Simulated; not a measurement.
**Run report: LiPt₂₄Te₃₆, single-point calculation (part 1 of 3)**

The run: single-point calculation of LiPt₂₄Te₃₆ (defect cell, 61 atoms in the cell). Method and program: DFT PBE, scalar-relativistic, plane waves, PAW, spin-polarised.

The structure derives from an entry of the Crystallography Open Database.

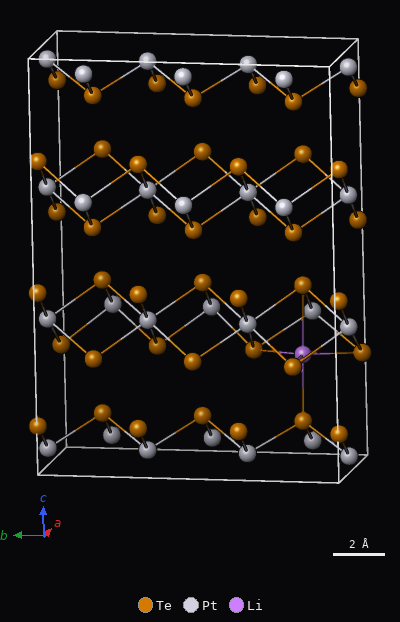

Fig. 1: The input geometry (ball-and-stick view of the cell of the calculation, seen at an oblique angle). An atom can appear more than once, as a periodic image.

**The input**
```yaml
crystal:
  lattice:
    - [0.0, -6.933399, -1.0e-06]
    - [-12.009, 0.0, 0.0]
    - [0.0, 2.311133, -16.963333]
  atoms:
    - { symbol: Te, position: [0.8572720824, 0.6667215388, 0.5726754324] }
    - { symbol: Te, position: [0.3590574063, 0.8346393187, 0.5737634808] }
    - { symbol: Te, position: [0.8603707545, 0.3331068916, 0.5742265228] }
    - { symbol: Te, position: [0.3590649098, 0.4988047382, 0.5737683721] }
    - { symbol: Te, position: [0.8603670176, 0.0003340896, 0.574227161] }
    - { symbol: Te, position: [0.3587606353, 0.1667241912, 0.5744118501] }
    - { symbol: Te, position: [0.1497770069, 0.6667818408, 0.4299476075] }
    - { symbol: Te, position: [0.644971374, 0.8335715185, 0.4284927772] }
    - { symbol: Te, position: [0.1442857036, 0.332921564, 0.4274255492] }
    - { symbol: Te, position: [0.6449873049, 0.4999846326, 0.4284851532] }
    - { symbol: Te, position: [0.1442823607, 0.0006391511, 0.4274319177] }
    - { symbol: Te, position: [0.6393705986, 0.166774347, 0.4290208385] }
    - { symbol: Te, position: [0.9559914363, 0.6667351788, 0.8828597984] }
    - { symbol: Te, position: [0.4597214306, 0.8330784919, 0.8842620964] }
    - { symbol: Te, position: [0.9617437843, 0.3340125008, 0.8839834844] }
    - { symbol: Te, position: [0.459729012, 0.5003721576, 0.8842510149] }
    - { symbol: Te, position: [0.9617328637, -0.0005548314, 0.8839843213] }
    - { symbol: Te, position: [0.4601959888, 0.1667242647, 0.8822286652] }
    - { symbol: Te, position: [0.040550697, 0.6667223935, 0.1150568866] }
    - { symbol: Te, position: [0.5431273358, 0.8327632975, 0.1155022791] }
    - { symbol: Te, position: [0.0432984616, 0.3336449516, 0.1143296732] }
    - { symbol: Te, position: [0.5431233186, 0.5006793625, 0.1154895901] }
    - { symbol: Te, position: [0.043288069, -0.0001826663, 0.114330437] }
    - { symbol: Te, position: [0.5397668694, 0.1667280907, 0.1093972014], spin: 0.2 }
    - { symbol: Te, position: [0.7608925383, 0.6667833049, 0.26546659] }
    - { symbol: Te, position: [0.2597603662, 0.8313853176, 0.264449938] }
    - { symbol: Te, position: [0.7641301542, 0.3467453416, 0.262233581], spin: 0.2 }
    - { symbol: Te, position: [0.2597645832, 0.5021851064, 0.2644442923] }
    - { symbol: Te, position: [0.7641291261, -0.0131953269, 0.2622184492], spin: 0.2 }
    - { symbol: Te, position: [0.2287946803, 0.166788215, 0.2600728467] }
    - { symbol: Te, position: [0.245621685, 0.6667220365, 0.7360699351] }
    - { symbol: Te, position: [0.7459986049, 0.8329483419, 0.736281144] }
    - { symbol: Te, position: [0.2467635243, 0.333599034, 0.7368614914] }
    - { symbol: Te, position: [0.7460077684, 0.5005005965, 0.736279651] }
    - { symbol: Te, position: [0.2467514694, -0.0001580244, 0.736860625] }
    - { symbol: Te, position: [0.7460502857, 0.1667181943, 0.73691748] }
    - { symbol: Pt, position: [0.6511998763, 0.66673045, 0.9570598276] }
    - { symbol: Pt, position: [0.1514539094, 0.8318367623, 0.9563429921] }
    - { symbol: Pt, position: [0.6538670609, 0.3329738392, 0.9554036999] }
    - { symbol: Pt, position: [0.1514642274, 0.5016177481, 0.9563351113] }
    - { symbol: Pt, position: [0.6538732356, 0.0004908776, 0.955411486] }
    - { symbol: Pt, position: [0.1549925001, 0.166721872, 0.9563229181] }
    - { symbol: Pt, position: [0.3479059994, 0.6667263123, 0.042936956] }
    - { symbol: Pt, position: [0.8479924199, 0.8337143217, 0.0417871984] }
    - { symbol: Pt, position: [0.349231049, 0.335485268, 0.0410178329] }
    - { symbol: Pt, position: [0.8480136327, 0.4997396794, 0.0417862871] }
    - { symbol: Pt, position: [0.349248124, -0.00202272, 0.0410343414] }
    - { symbol: Pt, position: [0.8519420314, 0.1667357536, 0.0411400244] }
    - { symbol: Pt, position: [0.551576282, 0.66672464, 0.6537877954] }
    - { symbol: Pt, position: [0.0514252456, 0.8333623759, 0.6541315531] }
    - { symbol: Pt, position: [0.5523923515, 0.3329895354, 0.6546461506] }
    - { symbol: Pt, position: [0.0514269894, 0.5000768034, 0.6541323369] }
    - { symbol: Pt, position: [0.5523826431, 0.0004487338, 0.6546448927] }
    - { symbol: Pt, position: [0.0530740493, 0.1667219432, 0.6551929244] }
    - { symbol: Pt, position: [0.4551423034, 0.6667826782, 0.3477734005] }
    - { symbol: Pt, position: [0.956187194, 0.830607917, 0.3492523273] }
    - { symbol: Pt, position: [0.4481825254, 0.3343582198, 0.3450020031] }
    - { symbol: Pt, position: [0.9561903678, 0.5029544151, 0.3492484555] }
    - { symbol: Pt, position: [0.4481846433, -0.0007970596, 0.344994433] }
    - { symbol: Pt, position: [0.9437033779, 0.1667794081, 0.3465593438] }
    - { symbol: Li, position: [0.5875463952, 0.1667762862, 0.266332539], spin: 0.2 }
magnetization:
  spin_polarized: true
basis:
  ecutwfc: 420
  fft_grid_basis: typed
kpoints:
  mp_grid: { grid: [2, 1, 1] }
hamiltonian:
  xc: pbe
  pseudopotentials: { kind: paw }
scf:
  occupations: { method: gaussian, width: 0.05 }
output:
  forces: true
  stress: false
  eigenvalues: true
  bader: true
  write_density: true
  volumetric_format: npy
  populations: true
```

Run on 8 threads of Arm Neoverse N1, 98 GiB of memory available, shared host.

Command:
```bash
dft run input.yaml --threads 8 --pin off --max-ram 16384MiB --backend cpu --events-out ev --progress --plain --runs-dir out
```

**Output**
```
Engine: dft, aarch64-unknown-linux-gnu
Pseudopotentials: kind: paw
Pseudopotential: Te, paw, valence charge 16, recommended cutoff 420 eV (normal), Te.paw
Pseudopotential: Pt, paw, valence charge 18, recommended cutoff 420 eV (normal), Pt.paw
Pseudopotential: Li, paw, valence charge 3, recommended cutoff 420 eV (normal), Li.paw
Functional definition: PBE
  parameter kappa = 0.804
  parameter beta = 0.06672455060314922
  exchange = pbe_x(kappa = kappa, mu = beta*pi^2/3)
  correlation = pbe_c(beta = beta)
Crystal: 61 atoms, lattice volume = 1412.421 Å³
Basis set: ecut = 420 eV, 27615 PW (Γ), exchange–correlation on 96×162×240 points (8 copies of the dense FFT grid, shifted against one another)
Bands: 608, of which v1, the nominal top of the filled ones, is band 506 counted from 1 (505 counted from 0)
Symmetry: 1 space group operations
Space group: P1 (ITA 1), of the structure as read, at distance tolerance 1.1e-4 Å
Magnetic group: BNS 1.1 (UNI 1), of the structure as read, at distance tolerance 1.1e-4 Å
k-points: 2
Non-local potential: Te, projectors of the file, l = 0: 2, l = 1: 2, l = 2: 2, l = 3: 2
Non-local potential: Pt, projectors of the file, l = 0: 3, l = 1: 2, l = 2: 2, l = 3: 1
Non-local potential: Li, projectors of the file, l = 0: 3, l = 1: 2, l = 2: 1
PAW form: soft (Blöchl's): semilocal exchange-correlation on the pseudo side does not see the compensation charge
PAW one-centre angular grid: Te, 590 points (default); XC on 64 Gauss nodes
PAW one-centre angular grid: Pt, 590 points (default); XC on 64 Gauss nodes
PAW one-centre angular grid: Li, 110 points (default); XC on 64 Gauss nodes
Initial density: superposition of atomic densities (chi_scale 0.1, normalization cell, long waves kept (reshape's long-wave potential 0.21 eV rms))
Starting moments: Σ|m| = 0.8 μB on 4 of 61 sites
Initial wavefunctions: pseudopotential atomic-orbital guess
Functional: x = pbe(κ = 0.804, μ = 0.2195149727645171), c = pbe(β = 0.06672455060314922)
SCF iter   1: F=—  HF=-552066.683684 eV  |F-HF|=—  |Δ(HF+E_count)|=         —  Δρ=2.86e-2 (↑2.85e-2 ↓2.86e-2)  dr2=5.74e1  dr2_m=1.04e-2  M=0.085 μB ∫|m|=0.173 μB  β_m=0.30  ethr=3.10e-3  ⟨swp⟩=6.0  Hψ=8991  notcnv=0  defer=53
Mixer restart at iter 1: flushing history
preconditioner: auto → Kerker (q_TF=auto, 2.580 Å⁻¹)  [metal: Δε(μ)=0.022 eV  Ē_g=8.728 eV  σ=0.050 eV  W_gap=0.23  n_scr=406 (ndim 8)  ℏωp=21.1 eV  f_vac=0.004  D(μ)=29.98/eV (n_scr^D=188)]
spin=Collinear: Kerker preconditioning applied to the charge; magnetization (m = ρ↑ − ρ↓) channel mixes plain (no charge-response kernel on spin).
SCF iter   2: F=—  HF=-552060.647640 eV  |F-HF|=—  |Δ(HF+E_count)|=    6.04e0  Δρ=1.74e-2 (↑1.72e-2 ↓1.74e-2)  dr2=2.64e1  dr2_m=5.46e-3  M=0.071 μB ∫|m|=0.135 μB  β_m=0.48  ethr=3.10e-3  ⟨swp⟩=2.0  Hψ=2984  notcnv=0  defer=356
SCF iter   3: F=—  HF=-552057.911264 eV  |F-HF|=—  |Δ(HF+E_count)|=    2.74e0  Δρ=5.95e-3 (↑5.85e-3 ↓5.95e-3)  dr2=9.97e0  dr2_m=6.94e-4  M=0.037 μB ∫|m|=0.068 μB  β_m=0.74  ethr=2.61e-3  ⟨swp⟩=2.0  Hψ=2922  notcnv=0  defer=362
SCF iter   4: F=—  HF=-552057.059809 eV  |F-HF|=—  |Δ(HF+E_count)|=   8.51e-1  Δρ=1.71e-3 (↑1.71e-3 ↓1.69e-3)  dr2=1.17e0  dr2_m=3.01e-5  M=0.003 μB ∫|m|=0.012 μB  β_m=0.75  ethr=9.86e-4  ⟨swp⟩=2.5  Hψ=2848  notcnv=0  defer=360
SCF iter   5: F=—  HF=-552057.003793 eV  |F-HF|=—  |Δ(HF+E_count)|=   5.60e-2  Δρ=1.05e-3 (↑1.05e-3 ↓1.05e-3)  dr2=4.43e-1  dr2_m=1.70e-5  M=-0.001 μB ∫|m|=0.008 μB  β_m=0.81  ethr=1.16e-4  ⟨swp⟩=2.0  Hψ=2470  notcnv=0  defer=360
SCF iter   6: F=—  HF=-552056.996693 eV  |F-HF|=—  |Δ(HF+E_count)|=   7.10e-3  Δρ=4.71e-4 (↑4.70e-4 ↓4.71e-4)  dr2=4.81e-2  dr2_m=7.88e-7  M=-0.001 μB ∫|m|=0.003 μB  β_m=0.90  ethr=4.39e-5  ⟨swp⟩=1.5  Hψ=2434  notcnv=0  defer=360
SCF iter   7: F=—  HF=-552056.992967 eV  |F-HF|=—  |Δ(HF+E_count)|=   3.73e-3  Δρ=2.10e-4 (↑2.10e-4 ↓2.10e-4)  dr2=1.61e-2  dr2_m=2.65e-7  M=-0.000 μB ∫|m|=0.004 μB  β_m=0.93  ethr=4.76e-6  ⟨swp⟩=2.0  Hψ=2897  notcnv=0  defer=360
SCF iter   8: F=—  HF=-552056.992592 eV  |F-HF|=—  |Δ(HF+E_count)|=   3.75e-4  Δρ=1.68e-4 (↑1.67e-4 ↓1.68e-4)  dr2=4.84e-3  dr2_m=6.46e-8  M=-0.000 μB ∫|m|=0.001 μB  β_m=0.82  ethr=1.59e-6  ⟨swp⟩=2.0  Hψ=2716  notcnv=0  defer=360
SCF iter   9: F=—  HF=-552056.992554 eV  |F-HF|=—  |Δ(HF+E_count)|=   3.86e-5  Δρ=7.11e-5 (↑7.11e-5 ↓7.02e-5)  dr2=1.48e-3  dr2_m=2.53e-8  M=-0.000 μB ∫|m|=0.001 μB  β_m=0.91  ethr=4.79e-7  ⟨swp⟩=2.0  Hψ=2656  notcnv=0  defer=360
SCF iter  10: F=—  HF=-552056.992561 eV  |F-HF|=—  |Δ(HF+E_count)|=   7.18e-6  Δρ=3.69e-5 (↑3.69e-5 ↓3.69e-5)  dr2=4.21e-4  dr2_m=2.27e-9  M=-0.000 μB ∫|m|=0.000 μB  β_m=0.94  ethr=1.46e-7  ⟨swp⟩=2.0  Hψ=2492  notcnv=0  defer=360
SCF iter  11: F=—  HF=-552056.992522 eV  |F-HF|=—  |Δ(HF+E_count)|=   3.90e-5  Δρ=2.43e-5 (↑2.43e-5 ↓2.43e-5)  dr2=8.19e-5  dr2_m=1.34e-9  M=0.000 μB ∫|m|=0.000 μB  β_m=0.85  ethr=4.16e-8  ⟨swp⟩=2.0  Hψ=4338  notcnv=0  defer=360
SCF iter  12: F=—  HF=-552056.992537 eV  |F-HF|=—  |Δ(HF+E_count)|=   1.53e-5  Δρ=1.01e-5 (↑1.01e-5 ↓1.00e-5)  dr2=1.98e-5  dr2_m=2.18e-10  M=0.000 μB ∫|m|=0.000 μB  β_m=0.87  ethr=8.10e-9  ⟨swp⟩=2.0  Hψ=4342  notcnv=0  defer=360
SCF iter  13: F=—  HF=-552056.992542 eV  |F-HF|=—  |Δ(HF+E_count)|=   4.33e-6  Δρ=5.89e-6 (↑5.89e-6 ↓5.88e-6)  dr2=8.99e-6  dr2_m=1.95e-11  M=0.000 μB ∫|m|=0.000 μB  β_m=0.90  ethr=1.96e-9  ⟨swp⟩=2.0  Hψ=2814  notcnv=0  defer=360
SCF iter  14: F=—  HF=-552056.992541 eV  |F-HF|=—  |Δ(HF+E_count)|=   6.72e-7  Δρ=3.68e-6 (↑3.68e-6 ↓3.68e-6)  dr2=2.51e-6  dr2_m=1.08e-11  M=0.000 μB ∫|m|=0.000 μB  β_m=0.82  ethr=8.89e-10  ⟨swp⟩=2.0  Hψ=3288  notcnv=0  defer=360
SCF iter  15: F=—  HF=-552056.992541 eV  |F-HF|=—  |Δ(HF+E_count)|=   1.39e-8  Δρ=1.47e-6 (↑1.47e-6 ↓1.47e-6)  dr2=6.19e-7  dr2_m=5.19e-12  M=0.000 μB ∫|m|=0.000 μB  β_m=0.76  ethr=2.48e-10  ⟨swp⟩=2.0  Hψ=2948  notcnv=0  defer=360
SCF iter  16: F=—  HF=-552056.992541 eV  |F-HF|=—  |Δ(HF+E_count)|=   4.14e-8  Δρ=8.48e-7 (↑8.48e-7 ↓8.47e-7)  dr2=1.95e-7  dr2_m=1.71e-12  M=0.000 μB ∫|m|=0.000 μB  β_m=0.88  ethr=6.13e-11  ⟨swp⟩=1.0  Hψ=2432  notcnv=0  defer=360
SCF iter  17: F=-552056.992541 eV  HF=-552056.992541 eV  |F-HF|=6.08e-8  |Δ(HF+E_count)|=   8.03e-9  Δρ=6.06e-7 (↑6.06e-7 ↓6.05e-7)  dr2=7.59e-8  dr2_m=6.14e-13  M=0.000 μB ∫|m|=0.000 μB  ethr=9.89e-12  ⟨swp⟩=10.8  Hψ=11664  notcnv=0
SCF 1 converged in 17 iterations: F = -552056.992541 eV  dr2 = 7.59e-8
  greatest PAW one-centre occupation: 1.000 electrons in one spin orbital (limit 2), on the Pt atom at site 57 (counted from 0), in its partial waves of l = 0
```

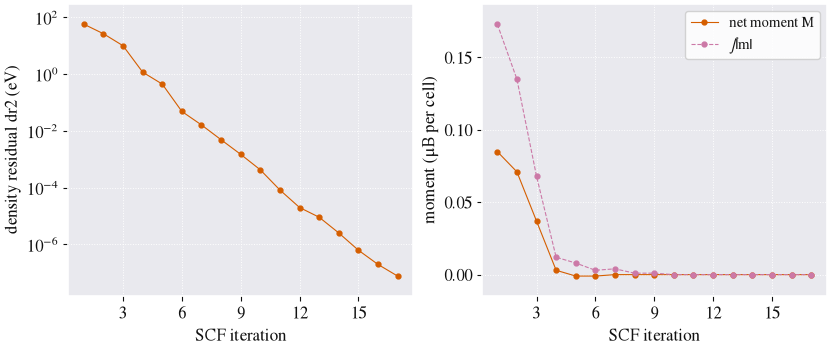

Fig. 2: Convergence of the self-consistent field: density residual dr2 and magnetic moment against the SCF iteration. The residual falls at every step. The net moment stays at 0.0 μB per cell, and ∫|m| falls to zero.

```
WARN: the starting moments were not kept: the SCF closed with an absolute magnetisation of 2.7e-6 μB, where they sum to 0.8 μB in size (4 sites). That is at most 0.1 of that sum. Measured as dr2_m measures the in/out step, that magnetisation stands 5.1e-14 eV from none, at or under the dr2_threshold of 1.0e-7 eV: it is no larger than a step whose dr2_m would equal this threshold. The system may hold no moment; this SCF shows only that its start led to no more than that. To try another start: raise the starting moments (crystal.atoms[].spin, magnetization.per_species, magnetization.initial_magnetization, or on a non-collinear deck that types none of these the spinor_matrix: blocks that start its atoms; where the total moment is fixed, keep their sum and leave initial_magnetization as it is; typed ones take the place of any that the run laid by itself, positive ones on a crystal's lanthanoids without a Hubbard term where scf.initial_density.shell_occupations: [] is typed) or, if the notice of its spin-set hold's release reads "site moments contracting" or "site moments show no strong build", lengthen the hold (scf.mixing.spin_hold: { on: { confirm: 4 } }). Each may lead to a state that holds a moment. A second SCF, from the converged charge density, with the starting moments and any scf.initial_density.shell_occupations laid on it anew, would have followed, and was not run: the deck does not ask for one (magnetization.retry_lost_moments is false, the default). To let it run, set magnetization.retry_lost_moments: true and run the deck again, where that key's refused combinations let it; where memory then withholds it, that run's warning says so.
SCF converged after 17 iterations
Magnetization: 0.0000 μB (505.5000 up, 505.5000 down)
Absolute magnetization: 0.0000 μB (∫|ρ↑−ρ↓|, with the PAW one-centre terms)
Spin contamination: 0.0000 ħ² per cell (⟨S²⟩ above its minimum at these occupations)
```

The run behind this (61 atoms in its input) took 5.5 min (wall time) on 8 threads of Arm Neoverse N1. The machine was shared, so the time is rough. The program was a development build.
